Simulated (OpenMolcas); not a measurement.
# Multiconfigurational calculation for Co³⁺

System: Co³⁺, among 3 point charges of −1.6 e at 1.78 Å, trigonal planar (D3h), whose field is part of the energies.
Method: state-averaged SS-CASPT2, IPEA shift 0.25, imaginary shift 0.1 hartree, closed shells 3s 3p correlated, active space 6 electrons in the shell 3d, basis ANO-RCC-VDZP, DKH2 scalar Hamiltonian, spin-orbit coupling by RASSI with atomic mean-field integrals (OpenMolcas).

## Input
```
&GATEWAY
Coord
1

Co 0.0 0.0 0.0
Basis=ANO-RCC-VDZP
Group=NoSym
NoMove
AngMom=0.0 0.0 0.0
AMFI
XField
3 Angstrom 0
1.780000 0.000000 0.000000 -1.600000
-0.890000 1.541525 0.000000 -1.600000
-0.890000 -1.541525 0.000000 -1.600000
&SEWARD
&RASSCF
FileOrb=start.orb
Symmetry=1
Spin=5
nActEl=6 0 0
Inactive=9
Ras2=5
CIRoot=5 5 1
SDav=5
CIMx=300
Iter=120 100
PrWF=0.3
OrbListing=Nothing
MaxOrb=0
>>> COPY $Project.JobIph JOB001
&RASSCF
FileOrb=start.orb
Symmetry=1
Spin=3
nActEl=6 0 0
Inactive=9
Ras2=5
CIRoot=45 45 1
SDav=45
CIMx=300
Iter=120 100
PrWF=0.3
OrbListing=Nothing
MaxOrb=0
>>> COPY $Project.JobIph JOB002
&RASSCF
FileOrb=start.orb
Symmetry=1
Spin=1
nActEl=6 0 0
Inactive=9
Ras2=5
CIRoot=50 50 1
SDav=50
CIMx=300
Iter=120 100
PrWF=0.3
OrbListing=Nothing
MaxOrb=0
>>> COPY $Project.JobIph JOB003
&RASSI
NrOfJobIphs=3 5 45 50
1 2 3 4 5
1 2 3 4 5 6 7 8 9 10 11 12 13 14 15 16 17 18 19 20 21 22 23 24 25 26 27
28 29 30 31 32 33 34 35 36 37 38 39 40 41 42 43 44 45
1 2 3 4 5 6 7 8 9 10 11 12 13 14 15 16 17 18 19 20 21 22 23 24 25 26 27
28 29 30 31 32 33 34 35 36 37 38 39 40 41 42 43 44 45 46 47 48 49 50
IphNames
JOB001
JOB002
JOB003
EJob
SpinOrbit
DIPRint=1.0
SOCoupling=1000.0
Subsets=2
Property=9
'ANGMOM' 1 'ANGMOM' 2 'ANGMOM' 3 'MLTPL  1' 1 'MLTPL  1' 2 'MLTPL  1' 3
'AMFI' 1 'AMFI' 2 'AMFI' 3
SOProperty=3
'ANGMOM' 1 'ANGMOM' 2 'ANGMOM' 3
>>> COPY JOB001 $Project.JobIph
&CASPT2
Multistate=5 1 2 3 4 5
NoMult
Frozen=5
IPEA=0.25
Imaginary=0.1
MaxIter=60
WThr=0.0 0.3 0.05
PrWF=0.5
NoMix
>>> COPY JOB002 $Project.JobIph
&CASPT2
Multistate=45 1 2 3 4 5 6 7 8 9 10 11 12 13 14 15 16 17 18 19 20 21 22
23 24 25 26 27 28 29 30 31 32 33 34 35 36 37 38 39 40 41 42 43 44 45
NoMult
Frozen=5
IPEA=0.25
Imaginary=0.1
MaxIter=60
WThr=0.0 0.3 0.05
PrWF=0.5
NoMix
>>> COPY JOB003 $Project.JobIph
&CASPT2
Multistate=50 1 2 3 4 5 6 7 8 9 10 11 12 13 14 15 16 17 18 19 20 21 22
23 24 25 26 27 28 29 30 31 32 33 34 35 36 37 38 39 40 41 42 43 44 45 46
47 48 49 50
NoMult
Frozen=5
IPEA=0.25
Imaginary=0.1
MaxIter=60
WThr=0.0 0.3 0.05
PrWF=0.5
NoMix
```

The file start.orb holds starting orbitals from an earlier step. A driver script formed the levels outside the program, from RASSI's spin-orbit matrix and the CASPT2 energies (for multi-state variants, the effective Hamiltonian), averaged over the components of each term or state. The log and the time are those of the CASPT2 step.

Hardware: 1 thread of Arm Neoverse V2, 112 GiB of memory available, shared host.

Command:
```bash
OMP_NUM_THREADS=1 MOLCAS_MEM=1689 MOLCAS_PROJECT=a pymolcas a.inp > a.log  # once for each step of the input, in one work folder
```

## Output (extracts)
```
--- CASPT2 ---
Orbital specifications:
      -----------------------

      Symmetry species                           1
                                                 a
      Frozen orbitals                            5
      Inactive orbitals                          4
      Active orbitals                            5
      Secondary orbitals                        20
      Deleted orbitals                           0
      Number of basis functions                 34
Type of calculation                        SS-CASPT2
      Fock operator                              state-specific
      IPEA shift                                 0.25
      Real shift                                 0.00
      Imaginary shift                            0.10
      The input orbitals will be transformed to quasi-canonical
Reference energy:       -1394.1556925528
      E2 (Non-variational):      -0.3114202027
      Shift correction:          -0.0000866743
      E2 (Variational):          -0.3115068770
      Total energy:           -1394.4671994297
      Residual norm:              0.0000002195
      Reference weight:           0.95595
      Contributions to the CASPT2 correlation energy
      Active & Virtual Only:         -0.0952852310
      One Inactive Excited:          -0.1501935439
      Two Inactive Excited:          -0.0659414278
Reference energy:       -1394.1481993900
      E2 (Non-variational):      -0.3105873846
      Shift correction:          -0.0000864110
      E2 (Variational):          -0.3106737956
      Total energy:           -1394.4588731856
      Residual norm:              0.0000004244
      Reference weight:           0.95617
      Contributions to the CASPT2 correlation energy
      Active & Virtual Only:         -0.0946944190
      One Inactive Excited:          -0.1499336773
      Two Inactive Excited:          -0.0659592883
::    CASPT2 Root  1     Total energy:  -1394.46719943
::    CASPT2 Root  2     Total energy:  -1394.45887319
::    CASPT2 Root  3     Total energy:  -1394.45887325
::    CASPT2 Root  4     Total energy:  -1394.42091072
::    CASPT2 Root  5     Total energy:  -1394.42041531
--- CASPT2 ---
Orbital specifications:
      -----------------------

      Symmetry species                           1
                                                 a
      Frozen orbitals                            5
      Inactive orbitals                          4
      Active orbitals                            5
      Secondary orbitals                        20
      Deleted orbitals                           0
      Number of basis functions                 34
Type of calculation                        SS-CASPT2
      Fock operator                              state-specific
      IPEA shift                                 0.25
      Real shift                                 0.00
      Imaginary shift                            0.10
      The input orbitals will be transformed to quasi-canonical
Reference energy:       -1394.0312800232
      E2 (Non-variational):      -0.3182400513
      Shift correction:          -0.0000901073
      E2 (Variational):          -0.3183301586
      Total energy:           -1394.3496101819
      Residual norm:              0.0000000930
      Reference weight:           0.95462
      Contributions to the CASPT2 correlation energy
      Active & Virtual Only:         -0.0961565630
      One Inactive Excited:          -0.1600828614
      Two Inactive Excited:          -0.0620006269
Reference energy:       -1394.0312736473
      E2 (Non-variational):      -0.3182352096
      Shift correction:          -0.0000900768
      E2 (Variational):          -0.3183252865
      Total energy:           -1394.3495989338
      Residual norm:              0.0000000929
      Reference weight:           0.95463
      Contributions to the CASPT2 correlation energy
      Active & Virtual Only:         -0.0961506173
      One Inactive Excited:          -0.1600893421
      Two Inactive Excited:          -0.0619952503
::    CASPT2 Root  1     Total energy:  -1394.34961018
::    CASPT2 Root  2     Total energy:  -1394.34959893
::    CASPT2 Root  3     Total energy:  -1394.34648895
::    CASPT2 Root  4     Total energy:  -1394.34648536
::    CASPT2 Root  5     Total energy:  -1394.34640971
::    CASPT2 Root  6     Total energy:  -1394.34642792
::    CASPT2 Root  7     Total energy:  -1394.34556878
::    CASPT2 Root  8     Total energy:  -1394.34562900
::    CASPT2 Root  9     Total energy:  -1394.33943454
::    CASPT2 Root 10     Total energy:  -1394.33943438
::    CASPT2 Root 11     Total energy:  -1394.34064951
::    CASPT2 Root 12     Total energy:  -1394.34518339
::    CASPT2 Root 13     Total energy:  -1394.34518226
::    CASPT2 Root 14     Total energy:  -1394.34012217
::    CASPT2 Root 15     Total energy:  -1394.34018964
::    CASPT2 Root 16     Total energy:  -1394.34378360
::    CASPT2 Root 17     Total energy:  -1394.33191419
::    CASPT2 Root 18     Total energy:  -1394.33191402
::    CASPT2 Root 19     Total energy:  -1394.32897688
::    CASPT2 Root 20     Total energy:  -1394.32893383
::    CASPT2 Root 21     Total energy:  -1394.31882425
::    CASPT2 Root 22     Total energy:  -1394.32333095
::    CASPT2 Root 23     Total energy:  -1394.30337564
::    CASPT2 Root 24     Total energy:  -1394.30337553
::    CASPT2 Root 25     Total energy:  -1394.29920719
::    CASPT2 Root 26     Total energy:  -1394.29926976
::    CASPT2 Root 27     Total energy:  -1394.29749273
::    CASPT2 Root 28     Total energy:  -1394.29749890
::    CASPT2 Root 29     Total energy:  -1394.29447764
::    CASPT2 Root 30     Total energy:  -1394.29449047
--- CASPT2 ---
Orbital specifications:
      -----------------------

      Symmetry species                           1
                                                 a
      Frozen orbitals                            5
      Inactive orbitals                          4
      Active orbitals                            5
      Secondary orbitals                        20
      Deleted orbitals                           0
      Number of basis functions                 34
Type of calculation                        SS-CASPT2
      Fock operator                              state-specific
      IPEA shift                                 0.25
      Real shift                                 0.00
      Imaginary shift                            0.10
      The input orbitals will be transformed to quasi-canonical
Reference energy:       -1393.9813806045
      E2 (Non-variational):      -0.3181338706
      Shift correction:          -0.0000896692
      E2 (Variational):          -0.3182235398
      Total energy:           -1394.2996041443
      Residual norm:              0.0000007068
      Reference weight:           0.95469
      Contributions to the CASPT2 correlation energy
      Active & Virtual Only:         -0.0945976824
      One Inactive Excited:          -0.1662407719
      Two Inactive Excited:          -0.0572954162
Reference energy:       -1393.9813805081
      E2 (Non-variational):      -0.3182762819
      Shift correction:          -0.0000897765
      E2 (Variational):          -0.3183660583
      Total energy:           -1394.2997465664
      Residual norm:              0.0000007095
      Reference weight:           0.95465
      Contributions to the CASPT2 correlation energy
      Active & Virtual Only:         -0.0945989472
      One Inactive Excited:          -0.1663819174
      Two Inactive Excited:          -0.0572954173
::    CASPT2 Root  1     Total energy:  -1394.29960414
::    CASPT2 Root  2     Total energy:  -1394.29974657
::    CASPT2 Root  3     Total energy:  -1394.29233768
::    CASPT2 Root  4     Total energy:  -1394.29233756
::    CASPT2 Root  5     Total energy:  -1394.29491896
::    CASPT2 Root  6     Total energy:  -1394.28235756
::    CASPT2 Root  7     Total energy:  -1394.28239335
::    CASPT2 Root  8     Total energy:  -1394.29247811
::    CASPT2 Root  9     Total energy:  -1394.29249179
::    CASPT2 Root 10     Total energy:  -1394.28630965
::    CASPT2 Root 11     Total energy:  -1394.28630785
::    CASPT2 Root 12     Total energy:  -1394.28205415
::    CASPT2 Root 13     Total energy:  -1394.28204350
::    CASPT2 Root 14     Total energy:  -1394.27538463
::    CASPT2 Root 15     Total energy:  -1394.27535622
::    CASPT2 Root 16     Total energy:  -1394.27077031
::    CASPT2 Root 17     Total energy:  -1394.27090418
::    CASPT2 Root 18     Total energy:  -1394.26894147
::    CASPT2 Root 19     Total energy:  -1394.26894270
::    CASPT2 Root 20     Total energy:  -1394.26769320
::    CASPT2 Root 21     Total energy:  -1394.26912159
::    CASPT2 Root 22     Total energy:  -1394.26910749
::    CASPT2 Root 23     Total energy:  -1394.27117720
::    CASPT2 Root 24     Total energy:  -1394.26972798
::    CASPT2 Root 25     Total energy:  -1394.26972564
::    CASPT2 Root 26     Total energy:  -1394.24641046
::    CASPT2 Root 27     Total energy:  -1394.24641015
::    CASPT2 Root 28     Total energy:  -1394.23653137
::    CASPT2 Root 29     Total energy:  -1394.23652077
::    CASPT2 Root 30     Total energy:  -1394.21884726
```

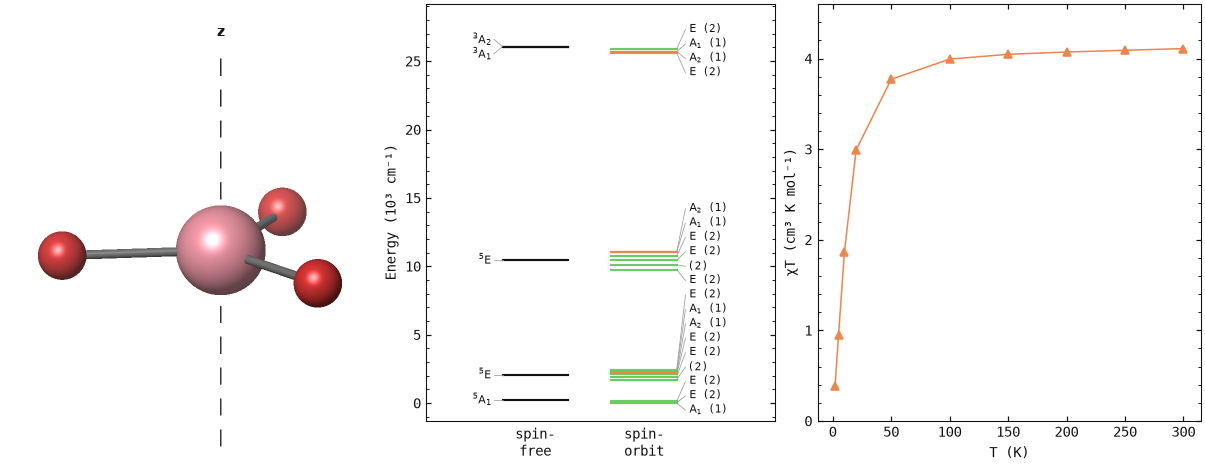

*Co³⁺ (3d⁶) among 3 point charges of −1.6 e at 1.78 Å, arranged as: trigonal planar (D3h), with its levels and susceptibility. Labels give the representation in O, Td, D4 or D3 as the site allows (double group for half-integer spin) where it could be assigned and, in brackets, the degeneracy; spin-free states, where drawn, share the zero of the spin-orbit levels. Powder susceptibility by Van Vleck's formula.*

The ground level is A₁, non-degenerate, 100 % from states of spin multiplicity 5. The next level lies at 32 cm⁻¹ (E). The lowest spin-free state is ⁵A₁, from the free-ion D term; of the same spin there follow at 1,830 cm⁻¹ (⁵E) and 10,200 cm⁻¹ (⁵E) above it. χT is 0.381 cm³ K mol⁻¹ at 2 K and 4.11 at 300 K, an effective moment of 5.73 μB.

## Results in brief

```tsv
quantity	value
outcome	converged
energy of the lowest spin-free term	−1394.46720 hartree
energy of the lowest spin-orbit level	−1394.46835 hartree
CASPT2 correlation energy	−0.3115 hartree
largest spread among components of a term	108.7 cm⁻¹
lowest reference weight	0.947
wall time	6.7 s
```

## Notes

The components of ⁵E, which symmetry makes degenerate, are split by 109 cm⁻¹ in CASPT2. This is an artefact; the levels of such states rest on averages and are uncertain by about as much. To bear in mind: point charges lack covalency, field too small at true ligand charges; small active space favours high spin, ground spin may be wrong.
